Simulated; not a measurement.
# C₂H₂F₆GeO₂: a spread of methods and bases

Aim: run C₂H₂F₆GeO₂ under a spread of inputs, and see what each costs and gives.

Method: the settings change from run to run; program: unnamed code, Gaussian basis.

### Step 1. The geometry

An earlier PBE0-D4 in a triple-zeta def2 set relaxation fixed the geometry.

SMILES `FC(F)(F)[O][GeH2][O]C(F)(F)F`, 13 atoms, charge 0, spin multiplicity 1.

Atoms are counted from 1 here; the program's logs count them from 0.

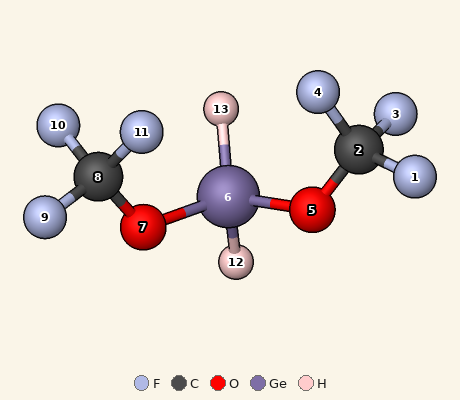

The geometry (fluorine light blue, carbon dark grey, oxygen red, germanium purple, hydrogen pink); atoms are numbered from 1 in the order of the file.

### Step 2. rPW86-PBE/6-31G*

Options: D3(BJ) with three-body dispersion.

in.yaml

```yaml
crystal:
  periodic: [false, false, false]
  atoms:
    - {symbol: F, position_ang: [0.970221, 2.054412, -2.445473]}
    - {symbol: C, position_ang: [0.071229, 1.502488, -1.644906]}
    - {symbol: F, position_ang: [-1.146326, 1.727329, -2.175883]}
    - {symbol: F, position_ang: [0.099507, 2.155566, -0.474663]}
    - {symbol: O, position_ang: [0.321353, 0.203925, -1.512887]}
    - {symbol: Ge, position_ang: [-0.666090, -0.884017, -0.480470]}
    - {symbol: O, position_ang: [0.470883, -1.492284, 0.764702]}
    - {symbol: C, position_ang: [0.622887, -0.925113, 1.958930]}
    - {symbol: F, position_ang: [1.618316, -1.509324, 2.608711]}
    - {symbol: F, position_ang: [-0.483724, -1.039524, 2.713435]}
    - {symbol: F, position_ang: [0.892517, 0.385241, 1.873118]}
    - {symbol: H, position_ang: [-0.944313, -2.109489, -1.332354]}
    - {symbol: H, position_ang: [-1.806159, -0.103908, 0.162641]}
basis:
  gaussian: {orbitals: "6-31G*"}
hamiltonian: {xc: {name: rPW86-PBE}, dispersion: d3bjatm}
output: {forces: true}
```

Command:

```console
$ dft run in.yaml --threads 4 --pin off --events-out ev --progress --plain --max-ram 66560MiB --backend cpu
```

Output:

```text
Functional definition: rPW86-PBE
  name "rPW86-PBE"
  cite "Murray, Lee & Langreth, J. Chem. Theory Comput. 5, 2754 (2009) doi:10.1021/ct900365q"
  cite "Perdew, Burke & Ernzerhof, Phys. Rev. Lett. 77, 3865 (1996) doi:10.1103/PhysRevLett.77.3865"
  parent pbe
  exchange = rpw86_x
  correlation = pbe_c
1807 factors; their error is unknown
mean field evaluation 1: about -79060.7200 eV, gradient 9.1e1 eV
mean field evaluation 2: about -79020.6283 eV, gradient 1.8e2 eV
mean field evaluation 4: about -79072.5502 eV, gradient 1.1e1 eV
mean field evaluation 8: about -79072.7325 eV, gradient 1.3e-1 eV
mean field evaluation 16: about -79072.6245 eV, gradient 6.4e-4 eV
mean field -79072.62451977 eV, -2905.8653537516 hartree, gradient 6.7e-5 eV, S^2 0.000000; 0 other end points of the search recorded, 0 dependent functions left out
the calculation of the forces begins
reference -79072.62461790 eV, -2905.8653573578 hartree; 58, 58 occupied and 131, 131 virtual orbitals, 1807 factors
Total energy: -79072.90009834 eV, -2905.8754810774 hartree
Atom 0 at     0.970221     2.054412    -2.445473 Å, force     1.069259     0.544871    -0.912880 eV/Å
Atom 1 at     0.071229     1.502488    -1.644906 Å, force    -0.097703     0.001978     0.027937 eV/Å
Atom 2 at    -1.146326     1.727329    -2.175883 Å, force    -1.350374     0.158599    -0.574517 eV/Å
Atom 3 at     0.099507     2.155566    -0.474663 Å, force     0.052437     0.670371     1.379306 eV/Å
Atom 4 at     0.321353     0.203925    -1.512887 Å, force     0.861784    -0.849241    -0.542213 eV/Å
Atom 5 at    -0.666090    -0.884017    -0.480470 Å, force    -0.750147     0.030491     0.037633 eV/Å
Atom 6 at     0.470883    -1.492284     0.764702 Å, force     0.494076    -1.093103    -0.621236 eV/Å
Atom 7 at     0.622887    -0.925113     1.958930 Å, force    -0.101418     0.053011     0.018501 eV/Å
Atom 8 at     1.618316    -1.509324     2.608711 Å, force     1.150027    -0.716394     0.657851 eV/Å
Atom 9 at    -0.483724    -1.039524     2.713435 Å, force    -1.256042    -0.158205     0.760476 eV/Å
Atom 10 at     0.892517     0.385241     1.873118 Å, force     0.302325     1.490298    -0.184070 eV/Å
Atom 11 at    -0.944313    -2.109489    -1.332354 Å, force    -0.068109    -0.276178    -0.179396 eV/Å
Atom 12 at    -1.806159    -0.103908     0.162641 Å, force    -0.306115     0.143502     0.132608 eV/Å
Dipole moment:    -0.457735    -0.288378    -0.144223 e Å
```

Run time: 5.5 s. Hardware: 4 threads of AMD EPYC 7R13, shared host.

Largest force 1.534 eV/Å, dipole 2.69 D.

### Step 3. revPBE0/x2c-TZVPPall

Options: a grid of angular degree 47, D4 dispersion.

Edit in.yaml of step 2 so:

```diff
@@ -17,4 +17,4 @@
 basis:
-  gaussian: {orbitals: "6-31G*"}
-hamiltonian: {xc: {name: rPW86-PBE}, dispersion: d3bjatm}
+  gaussian: {orbitals: x2c-TZVPPall, final_grid: {core_spheres: 20, valence_spheres: 16, degree: 47}}
+hamiltonian: {xc: {name: revPBE0}, dispersion: d4}
 output: {forces: true}
```

Command:

```console
$ dft run in.yaml --threads 4 --pin off --events-out ev --progress --plain --max-ram 66560MiB --backend cuda --devices 0, --max-vram 37GiB
```

Output:

```text
Functional definition: revPBE0
  name "revPBE0"
  cite "Zhang & Yang, Phys. Rev. Lett. 80, 890 (1998) doi:10.1103/PhysRevLett.80.890"
  cite "Adamo & Barone, J. Chem. Phys. 110, 6158 (1999) doi:10.1063/1.478522"
  cite "Perdew, Burke & Ernzerhof, Phys. Rev. Lett. 77, 3865 (1996) doi:10.1103/PhysRevLett.77.3865"
  parameter a = 0.25
  parameter kappa = 1.245
  parameter beta = 0.06672455060314922
  exchange = (1 - a)*pbe_x(kappa = kappa, mu = beta*pi^2/3) + a*exact_x
  correlation = pbe_c(beta = beta)
2138 factors; their error is unknown
mean field evaluation 1: about -79618.9449 eV, gradient 8.3e1 eV
mean field evaluation 2: about -79608.4416 eV, gradient 1.2e2 eV
mean field evaluation 4: about -79627.9562 eV, gradient 4.8e0 eV
mean field evaluation 8: about -79627.9870 eV, gradient 4.1e-2 eV
mean field evaluation 16: about -79628.2057 eV, gradient 3.0e-4 eV
mean field -79628.20571150 eV, -2926.2825859614 hartree, gradient 6.7e-5 eV, S^2 0.000000; 0 other end points of the search recorded, 0 dependent functions left out
the calculation of the forces begins
reference -79628.20574601 eV, -2926.2825872296 hartree; 58, 58 occupied and 328, 328 virtual orbitals, 2138 factors
Total energy: -79628.96020943 eV, -2926.3103132488 hartree
Relativity: scalar
Atom 0 at     0.970221     2.054412    -2.445473 Å, force     0.150411     0.076864    -0.129344 eV/Å
Atom 1 at     0.071229     1.502488    -1.644906 Å, force    -0.031573    -0.014680     0.031080 eV/Å
Atom 2 at    -1.146326     1.727329    -2.175883 Å, force    -0.185498     0.032170    -0.086345 eV/Å
Atom 3 at     0.099507     2.155566    -0.474663 Å, force     0.007211     0.100202     0.173875 eV/Å
Atom 4 at     0.321353     0.203925    -1.512887 Å, force     0.129943    -0.141939    -0.055252 eV/Å
Atom 5 at    -0.666090    -0.884017    -0.480470 Å, force    -0.259422    -0.035485    -0.008071 eV/Å
Atom 6 at     0.470883    -1.492284     0.764702 Å, force     0.066589    -0.144655    -0.114965 eV/Å
Atom 7 at     0.622887    -0.925113     1.958930 Å, force    -0.025512     0.035985    -0.022483 eV/Å
Atom 8 at     1.618316    -1.509324     2.608711 Å, force     0.163136    -0.104163     0.094866 eV/Å
Atom 9 at    -0.483724    -1.039524     2.713435 Å, force    -0.173364    -0.023191     0.115514 eV/Å
Atom 10 at     0.892517     0.385241     1.873118 Å, force     0.044958     0.190000    -0.012838 eV/Å
Atom 11 at    -0.944313    -2.109489    -1.332354 Å, force     0.033169     0.082153     0.055744 eV/Å
Atom 12 at    -1.806159    -0.103908     0.162641 Å, force     0.079953    -0.053261    -0.041780 eV/Å
Dipole moment:    -0.495064    -0.380817    -0.196036 e Å
```

It took 6 s on 1 × H100 (card shared with other runs) with 4 threads of AMD EPYC 7R13, shared host; peak host memory 1.1 GiB.

Largest force 0.262 eV/Å, dipole 3.14 D.

### Step 4. wB97X-V/def2-SVP

Options: charge +1, multiplicity 2.

Edit in.yaml of step 3 so:

```diff
@@ -17,4 +17,5 @@
 basis:
-  gaussian: {orbitals: x2c-TZVPPall, final_grid: {core_spheres: 20, valence_spheres: 16, degree: 47}}
-hamiltonian: {xc: {name: revPBE0}, dispersion: d4}
-output: {forces: true}
+  gaussian: {orbitals: def2-SVP}
+total_charge: 1
+magnetization: {spin_polarized: true, initial_magnetization: 1}
+hamiltonian: {xc: {name: wB97X-V}}
```

Command:

```console
$ dft run in.yaml --threads 4 --pin off --events-out ev --progress --plain --max-ram 66560MiB --backend cpu
```

Output:

```text
Functional definition: wB97X-V
  name "wB97X-V"
  cite "Mardirossian & Head-Gordon, Phys. Chem. Chem. Phys. 16, 9904 (2014) doi:10.1039/C3CP54374A"
  cite "Becke, J. Chem. Phys. 107, 8554 (1997) doi:10.1063/1.475007"
  cite "Vydrov & Van Voorhis, J. Chem. Phys. 133, 244103 (2010) doi:10.1063/1.3521275"
  parameter omega = 0.3/bohr
  parameter cx = 0.167
  parameter cx1 = 0.603
  parameter cx2 = 1.194
  parameter css0 = 0.556
  parameter css1 = -0.257
  parameter cos0 = 1.219
  parameter cos1 = -1.850
  parameter b = 6.0
  parameter c = 0.01
  exchange = spin_sum(e_x_unif_sr(omega)*poly(b97_u_x, 1 - cx, cx1, cx2)) + cx*exact_x_sr(omega) + exact_x_lr(omega)
  correlation = spin_sum(e_c_pw_same_spin*poly(b97_u_same, css0, css1))
      + integral(e_c_pw_opposite_spin*poly(b97_u_opposite, cos0, cos1)) + vv10(b, c)
1749 factors; integrals over basis functions are off by at most 1.2e-3 eV
353 factors; integrals over basis functions are off by at most 3.3e-6 eV
mean field evaluation 1: about -78956.9634 eV, gradient 6.6e1 eV
mean field evaluation 2: about -78953.9413 eV, gradient 7.7e1 eV
mean field evaluation 4: about -78972.1379 eV, gradient 4.9e0 eV
mean field evaluation 8: about -78972.5262 eV, gradient 8.5e-1 eV
mean field evaluation 16: about -78972.6469 eV, gradient 3.6e-1 eV
mean field evaluation 32: about -78972.6808 eV, gradient 1.9e-5 eV
mean field -78972.68084278 eV, -2902.1924913666 hartree, gradient 1.0e-5 eV, S^2 0.759742; 6 other end points of the search recorded, 0 dependent functions left out
reference -78972.68084140 eV, -2902.1924913158 hartree; 58, 57 occupied and 124, 125 virtual orbitals, 1749 factors
Total energy: -78972.68084140 eV, -2902.1924913158 hartree
```

Run time: 40 s. Hardware: 4 threads of AMD EPYC 7R13, shared host; peak memory 1.5 GiB.

⟨S²⟩ 0.760.

### Step 5. LC-wPBE/x2c-TZVPPall

Set apart from the defaults: high accuracy.

Edit in.yaml of step 4 so:

```diff
@@ -17,5 +17,4 @@
 basis:
-  gaussian: {orbitals: def2-SVP}
-total_charge: 1
-magnetization: {spin_polarized: true, initial_magnetization: 1}
-hamiltonian: {xc: {name: wB97X-V}}
+  gaussian: {orbitals: x2c-TZVPPall}
+hamiltonian: {xc: {name: LC-wPBE}}
+accuracy: high
```

Command:

```console
$ dft run in.yaml --threads 4 --pin off --events-out ev --progress --plain --max-ram 66560MiB --backend cuda --devices 0, --max-vram 37GiB
```

Output:

```text
Functional definition: LC-wPBE
  name "LC-wPBE"
  cite "Vydrov & Scuseria, J. Chem. Phys. 125, 234109 (2006) doi:10.1063/1.2409292"
  cite "Heyd & Scuseria, J. Chem. Phys. 120, 7274 (2004) doi:10.1063/1.1668634"
  cite "Ernzerhof & Perdew, J. Chem. Phys. 109, 3313 (1998) doi:10.1063/1.476928"
  cite "Perdew, Burke & Ernzerhof, Phys. Rev. Lett. 77, 3865 (1996) doi:10.1103/PhysRevLett.77.3865"
  parent pbe
  parameter omega = 0.4/bohr
  exchange = pbe_x_sr(omega) + exact_x_lr(omega)
  correlation = pbe_c
6826 factors; integrals over basis functions are off by at most 1.8e-7 eV
973 factors; integrals over basis functions are off by at most 2.3e-9 eV
mean field evaluation 1: about -79613.1519 eV, gradient 9.1e1 eV
mean field evaluation 2: about -79612.5767 eV, gradient 9.9e1 eV
mean field evaluation 4: about -79624.6248 eV, gradient 3.0e0 eV
mean field evaluation 8: about -79624.6273 eV, gradient 1.1e-1 eV
mean field evaluation 16: about -79624.6273 eV, gradient 3.9e-5 eV
mean field -79624.62734133 eV, -2926.1510832828 hartree, gradient 3.5e-8 eV, S^2 0.000000; 0 other end points of the search recorded, 0 dependent functions left out
reference -79624.62734133 eV, -2926.1510832828 hartree; 58, 58 occupied and 328, 328 virtual orbitals, 6826 factors
Total energy: -79624.62734133 eV, -2926.1510832828 hartree
Relativity: scalar
```

It took 16 s on 1 × H100 (card shared with other runs) with 4 threads of AMD EPYC 7R13, shared host; peak host memory 1.6 GiB.

### Step 6. RPBE/cc-pVTZ

Set apart from the defaults: charge +1, multiplicity 2.

Edit in.yaml of step 5 so:

```diff
@@ -17,4 +17,6 @@
 basis:
-  gaussian: {orbitals: x2c-TZVPPall}
-hamiltonian: {xc: {name: LC-wPBE}}
-accuracy: high
+  gaussian: {orbitals: cc-pVTZ}
+total_charge: 1
+magnetization: {spin_polarized: true, initial_magnetization: 1}
+hamiltonian: {xc: {name: RPBE}}
+output: {forces: true}
```

The command is unchanged.

Output:

```text
Functional definition: RPBE
  name "RPBE"
  cite "Hammer, Hansen & Nørskov, Phys. Rev. B 59, 7413 (1999) doi:10.1103/PhysRevB.59.7413"
  cite "Perdew, Burke & Ernzerhof, Phys. Rev. Lett. 77, 3865 (1996) doi:10.1103/PhysRevLett.77.3865"
  parameter kappa = 0.804
  parameter beta = 0.06672455060314922
  exchange = rpbe_x(kappa = kappa, mu = beta*pi^2/3)
  correlation = pbe_c(beta = beta)
2015 factors; their error is unknown
mean field evaluation 1: about -78993.9576 eV, gradient 8.3e1 eV
mean field evaluation 2: about -78829.8673 eV, gradient 2.0e2 eV
mean field evaluation 4: about -79010.8619 eV, gradient 3.3e1 eV
mean field evaluation 8: about -79014.6866 eV, gradient 6.7e0 eV
mean field evaluation 16: about -79014.8641 eV, gradient 9.3e-2 eV
mean field evaluation 32: about -79014.7769 eV, gradient 2.6e-5 eV
mean field evaluation 64: about -79014.6772 eV, gradient 4.3e0 eV
mean field -79014.77687912 eV, -2903.7394921683 hartree, gradient 4.8e-6 eV, S^2 0.752055; 10 other end points of the search recorded, 0 dependent functions left out
the calculation of the forces begins
reference -79014.77691329 eV, -2903.7394934239 hartree; 58, 57 occupied and 313, 314 virtual orbitals, 2015 factors
Total energy: -79014.77691329 eV, -2903.7394934239 hartree
Atom 0 at     0.970221     2.054412    -2.445473 Å, force     0.598840    -0.003018    -0.432301 eV/Å
Atom 1 at     0.071229     1.502488    -1.644906 Å, force    -0.095172     2.689118    -1.076311 eV/Å
Atom 2 at    -1.146326     1.727329    -2.175883 Å, force    -0.814750    -0.352472    -0.287700 eV/Å
Atom 3 at     0.099507     2.155566    -0.474663 Å, force     0.170949    -0.047809     1.095280 eV/Å
Atom 4 at     0.321353     0.203925    -1.512887 Å, force     1.209599    -1.136365     0.040820 eV/Å
Atom 5 at    -0.666090    -0.884017    -0.480470 Å, force    -2.116188    -0.964540    -0.501718 eV/Å
Atom 6 at     0.470883    -1.492284     0.764702 Å, force     0.326403    -1.092657    -0.881662 eV/Å
Atom 7 at     0.622887    -0.925113     1.958930 Å, force     1.094802     0.644544     2.442606 eV/Å
Atom 8 at     1.618316    -1.509324     2.608711 Å, force     0.540728    -0.432601     0.121585 eV/Å
Atom 9 at    -0.483724    -1.039524     2.713435 Å, force    -0.948340    -0.363416     0.009414 eV/Å
Atom 10 at     0.892517     0.385241     1.873118 Å, force     0.162410     0.990712    -0.481347 eV/Å
Atom 11 at    -0.944313    -2.109489    -1.332354 Å, force     0.023882    -0.144631    -0.228806 eV/Å
Atom 12 at    -1.806159    -0.103908     0.162641 Å, force    -0.153162     0.213135     0.180141 eV/Å
Dipole moment:    -0.478213    -0.438791    -0.250648 e Å
```

Run time: 23 s. Hardware: 1 × H100 (card shared with other runs) with 4 threads of AMD EPYC 7R13, shared host; peak host memory 1 GiB.

Largest force 2.898 eV/Å, ⟨S²⟩ 0.752.

### Step 7. wPBEh/def2-mTZVPP

This run has charge +1, multiplicity 2.

Edit in.yaml of step 6 so:

```diff
@@ -17,6 +17,6 @@
 basis:
-  gaussian: {orbitals: cc-pVTZ}
+  gaussian: {orbitals: def2-mTZVPP}
 total_charge: 1
 magnetization: {spin_polarized: true, initial_magnetization: 1}
-hamiltonian: {xc: {name: RPBE}}
+hamiltonian: {xc: {name: wPBEh}}
 output: {forces: true}
```

The command is unchanged.

Output:

```text
Functional definition: wPBEh
  name "wPBEh"
  cite "Heyd, Scuseria & Ernzerhof, J. Chem. Phys. 118, 8207 (2003) doi:10.1063/1.1564060"
  cite "Krukau, Vydrov, Izmaylov & Scuseria, J. Chem. Phys. 125, 224106 (2006) doi:10.1063/1.2404663"
  cite "Heyd & Scuseria, J. Chem. Phys. 120, 7274 (2004) doi:10.1063/1.1668634"
  cite "Ernzerhof & Perdew, J. Chem. Phys. 109, 3313 (1998) doi:10.1063/1.476928"
  cite "Perdew, Burke & Ernzerhof, Phys. Rev. Lett. 77, 3865 (1996) doi:10.1103/PhysRevLett.77.3865"
  parent pbe
  parameter a = 0.25
  parameter omega = 0.11/bohr
  exchange = wpbe_x - a*pbe_x_sr(omega) + a*exact_x_sr(omega)
  correlation = pbe_c
2153 factors; their error is unknown
136 factors; integrals over basis functions are off by at most 2.2e-7 eV
mean field evaluation 1: about -78973.3749 eV, gradient 7.6e1 eV
mean field evaluation 2: about -78910.7096 eV, gradient 1.5e2 eV
mean field evaluation 4: about -78989.2784 eV, gradient 2.4e1 eV
mean field evaluation 8: about -78991.4939 eV, gradient 1.3e0 eV
mean field evaluation 16: about -78991.5042 eV, gradient 4.6e-2 eV
mean field evaluation 32: about -78991.7732 eV, gradient 1.9e-4 eV
mean field evaluation 64: about -78991.7119 eV, gradient 3.6e0 eV
mean field -78991.77315579 eV, -2902.8941209283 hartree, gradient 1.4e-5 eV, S^2 0.758127; 10 other end points of the search recorded, 0 dependent functions left out
the calculation of the forces begins
reference -78991.77318745 eV, -2902.8941220918 hartree; 58, 57 occupied and 218, 219 virtual orbitals, 2153 factors
Total energy: -78991.77318745 eV, -2902.8941220918 hartree
Atom 0 at     0.970221     2.054412    -2.445473 Å, force    -0.266686    -0.637081     0.329440 eV/Å
Atom 1 at     0.071229     1.502488    -1.644906 Å, force    -0.327458     3.952479    -1.282336 eV/Å
Atom 2 at    -1.146326     1.727329    -2.175883 Å, force     0.413434    -0.716105     0.263325 eV/Å
Atom 3 at     0.099507     2.155566    -0.474663 Å, force     0.149101    -0.941064    -0.028487 eV/Å
Atom 4 at     0.321353     0.203925    -1.512887 Å, force     0.918339    -0.796471     0.436780 eV/Å
Atom 5 at    -0.666090    -0.884017    -0.480470 Å, force    -1.788853    -1.113846    -0.382377 eV/Å
Atom 6 at     0.470883    -1.492284     0.764702 Å, force    -0.085096    -0.579497    -0.721470 eV/Å
Atom 7 at     0.622887    -0.925113     1.958930 Å, force     1.377009     1.128101     3.390537 eV/Å
Atom 8 at     1.618316    -1.509324     2.608711 Å, force    -0.435789     0.088794    -0.560441 eV/Å
Atom 9 at    -0.483724    -1.039524     2.713435 Å, force     0.087236    -0.301199    -0.884258 eV/Å
Atom 10 at     0.892517     0.385241     1.873118 Å, force    -0.165552    -0.322067    -0.559015 eV/Å
Atom 11 at    -0.944313    -2.109489    -1.332354 Å, force     0.079200     0.081590    -0.117401 eV/Å
Atom 12 at    -1.806159    -0.103908     0.162641 Å, force     0.045114     0.156364     0.115703 eV/Å
Dipole moment:    -0.559200    -0.563025    -0.368060 e Å
```

Wall time 35 s (1 × H100 (card shared with other runs) with 4 threads of AMD EPYC 7R13, shared host); peak host memory 1.1 GiB.

Largest force 4.168 eV/Å, ⟨S²⟩ 0.758.

### Step 8. PBEsol/def2-mTZVPP

This run has D3(BJ) with three-body dispersion.

Edit in.yaml of step 7 so:

```diff
@@ -18,5 +18,3 @@
   gaussian: {orbitals: def2-mTZVPP}
-total_charge: 1
-magnetization: {spin_polarized: true, initial_magnetization: 1}
-hamiltonian: {xc: {name: wPBEh}}
+hamiltonian: {xc: {name: PBEsol}, dispersion: d3bjatm}
 output: {forces: true}
```

The command is unchanged.

Output:

```text
Functional definition: PBEsol
  name "PBEsol"
  cite "Perdew et al., Phys. Rev. Lett. 100, 136406 (2008) doi:10.1103/PhysRevLett.100.136406"
  cite "Perdew, Burke & Ernzerhof, Phys. Rev. Lett. 77, 3865 (1996) doi:10.1103/PhysRevLett.77.3865"
  parent pbesol
  exchange = pbesol_x
  correlation = pbesol_c
2041 factors; their error is unknown
mean field evaluation 1: about -78880.3646 eV, gradient 9.1e1 eV
mean field evaluation 2: about -78840.1402 eV, gradient 1.8e2 eV
mean field evaluation 4: about -78891.2321 eV, gradient 1.2e1 eV
mean field evaluation 8: about -78891.4361 eV, gradient 2.2e-1 eV
mean field evaluation 16: about -78891.4056 eV, gradient 1.8e-3 eV
mean field -78891.40558514 eV, -2899.2056807385 hartree, gradient 1.1e-5 eV, S^2 0.000000; 0 other end points of the search recorded, 0 dependent functions left out
the calculation of the forces begins
reference -78891.40561803 eV, -2899.2056819474 hartree; 58, 58 occupied and 218, 218 virtual orbitals, 2041 factors
Total energy: -78891.51910359 eV, -2899.2098524645 hartree
Atom 0 at     0.970221     2.054412    -2.445473 Å, force     0.541205     0.275230    -0.466978 eV/Å
Atom 1 at     0.071229     1.502488    -1.644906 Å, force    -0.043707    -0.190516     0.083177 eV/Å
Atom 2 at    -1.146326     1.727329    -2.175883 Å, force    -0.703012     0.121901    -0.306658 eV/Å
Atom 3 at     0.099507     2.155566    -0.474663 Å, force     0.018557     0.377676     0.693363 eV/Å
Atom 4 at     0.321353     0.203925    -1.512887 Å, force     0.387881    -0.419898    -0.222310 eV/Å
Atom 5 at    -0.666090    -0.884017    -0.480470 Å, force    -0.315227     0.021837     0.026411 eV/Å
Atom 6 at     0.470883    -1.492284     0.764702 Å, force     0.209460    -0.489149    -0.333700 eV/Å
Atom 7 at     0.622887    -0.925113     1.958930 Å, force    -0.095191     0.004491    -0.177481 eV/Å
Atom 8 at     1.618316    -1.509324     2.608711 Å, force     0.580812    -0.369971     0.335895 eV/Å
Atom 9 at    -0.483724    -1.039524     2.713435 Å, force    -0.642752    -0.073251     0.428774 eV/Å
Atom 10 at     0.892517     0.385241     1.873118 Å, force     0.158663     0.764977    -0.060402 eV/Å
Atom 11 at    -0.944313    -2.109489    -1.332354 Å, force     0.011238    -0.105145    -0.064653 eV/Å
Atom 12 at    -1.806159    -0.103908     0.162641 Å, force    -0.107926     0.081817     0.064563 eV/Å
Dipole moment:    -0.474382    -0.368261    -0.189031 e Å
```

Wall time 3.9 s (1 × H100 (card shared with other runs) with 4 threads of AMD EPYC 7R13, shared host).

Largest force 0.790 eV/Å, dipole 3.02 D.

(Continued in part 2 of 2.)
